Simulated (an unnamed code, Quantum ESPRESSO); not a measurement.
**From response functions to U, by hand: MnPd**

Given the printed responses of MnPd, obtain U by hand and check it against the program.

Main program and level: unnamed code; PBE, U by linear response; plane waves, U on orthogonalised atomic orbitals unless named otherwise, collinear spin, no spin–orbit coupling.

### 1. The structure

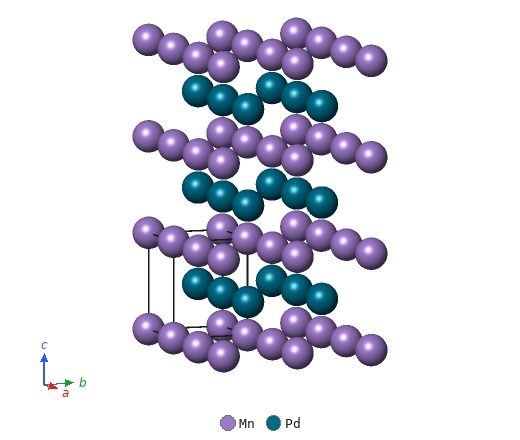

The cell as given, slightly off an axis (manganese light purple, palladium blue). 3×2×3 cells are drawn. Some periodic images of atoms are drawn too.

### 2. The response run

The input, input.yaml:

```yaml
crystal:
  lattice:
    - [2.877, 0.0, 0.0]
    - [0.0, 2.877, 0.0]
    - [0.0, 0.0, 3.585]
  atoms:
    - { symbol: Mn, position: [0.0, 0.0, 0.0], spin: 4.3 }
    - { symbol: Pd, position: [0.5, 0.5, 0.5] }
magnetization:
  spin_polarized: true
kpoints:
  mp_grid: { grid: [10, 10, 8] }
hamiltonian:
  xc: pbe
  hubbard:
    sites: [{ species: Mn, l: d, u_eff: linear-response }]
    projectors: ortho-atomic
    lr: { qmesh: [2, 2, 2] }
  pseudopotentials: { kind: nc, accuracy: standard }
scf:
  occupations: { method: fermi_dirac, width: 0.1 }
output:
  eigenvalues: true
basis:
  ecutwfc: 1142.88
```

On the command line:

```sh
dft run input.yaml --threads 8 --pin off --max-ram 14336MiB --backend cpu --events-out ev --progress --plain --runs-dir out
```

Numbers of over 12 decimals in the logs are rounded to 6 here.

Log:

```text
Warning: basis.ecutwfc = 1142.88 eV is below the records' recommended 1306.14654 eV, and the density's cutoff is lower with it unless basis.ecutrho_ratio is high enough to keep the records' density cutoff: compare with a run at a higher cutoff
Engine: dft, aarch64-unknown-linux-gnu
Pseudopotentials: kind: nc
[...]
k-point 1 ↑: bands = [... 13 lower, 13.5744, 14.0460, 15.0069, 16.1339, 16.1339, 16.3563, 20.1996, 28.1400, ... 2 higher]
  k-point 2 ↑: bands = [... 13 lower, 13.6270, 13.7952, 14.8316, 15.7719, 15.7719, 16.2838, 18.2858, 29.2606, ... 2 higher]
  k-point 104 ↓: bands = [... 13 lower, 17.4360, 18.1763, 18.1763, 21.1856, 22.0080, 25.6119, 25.6119, 25.9194, ... 2 higher]
Occupation matrices written to <dir>
[key lines of the parts left out:]
SCF converged after 11 iterations
Magnetization: 4.6811 μB (18.8406 up, 14.1594 down)
Free energy (F): -6650.148640 eV
Fermi energy:    17.946092 eV
```

Run time: 65 s. Hardware: 8 threads of Arm Neoverse V2, shared host; peak memory 1.8 GiB.

The cell holds one Mn shell, so at each wavevector the bare response χ₀ and the screened one χ are single numbers (electrons per eV of shift):

| q (fractions) | weight | χ₀ | χ |
| --- | --- | --- | --- |
| 0 0 0 | 0.125 | -0.2926 | -0.1602 |
| 0 0 -0.5 | 0.125 | -0.5398 | -0.1799 |
| 0 -0.5 0 | 0.25 | -0.4898 | -0.184 |
| 0 -0.5 -0.5 | 0.25 | -0.5504 | -0.1906 |
| -0.5 -0.5 0 | 0.125 | -0.4251 | -0.1786 |
| -0.5 -0.5 -0.5 | 0.125 | -0.5317 | -0.2173 |

### 3. U from the wavevectors

In the supercell that the mesh stands for, the matrices χ₀ and χ are diagonal in q. The on-site element of χ₀⁻¹ − χ⁻¹ is then the weighted mean of 1/χ₀(q) − 1/χ(q):

| q | 1/χ₀ | 1/χ | difference (eV) | × weight |
| --- | --- | --- | --- | --- |
| 0 0 0 | -3.418 | -6.242 | 2.825 | 0.353 |
| 0 0 -0.5 | -1.853 | -5.559 | 3.706 | 0.463 |
| 0 -0.5 0 | -2.042 | -5.435 | 3.393 | 0.848 |
| 0 -0.5 -0.5 | -1.817 | -5.247 | 3.430 | 0.857 |
| -0.5 -0.5 0 | -2.352 | -5.599 | 3.247 | 0.406 |
| -0.5 -0.5 -0.5 | -1.881 | -4.602 | 2.721 | 0.340 |

The sum is U = 3.27 eV.

### 4. Results

- U by hand: 3.27 eV
- the program's plain matrix element: 3.27 eV
- the U that it reports: 3.31 eV

In words: The hand sum gives 3.27 eV against the program's plain element of 3.27 eV; it reports 3.31 eV, after a correction for the finite mesh. The point q = 0 alone, where all images are shifted together, would give 2.82 eV. Inverting the averaged responses instead, 1/⟨χ₀⟩ − 1/⟨χ⟩ = 3.32 eV, leaves out how a shift on one site moves its neighbours. U belongs to the state on which the response was measured and to the projectors (ortho-atomic); the state printed in the log is the closing SCF at the computed U.

[Logs and program files are shortened in this print: banners, set-up blocks, solver, clock and traceback lines can be left out without a mark of their own.]

[Logs are printed without paths, hosts, clocks, repeated set-up lines and the standing remarks that a program may print on its own settings, such as how far it seeks lower states.]

[Hosts, paths, dates, database ids (printed as entryN), source tags and the programs' standing remarks are cut or masked in the printed files.]

[Where a cell is said to come from a database of computed structures, the database is the Materials Project.]

[This study's Quantum ESPRESSO runs used version 7.5.]
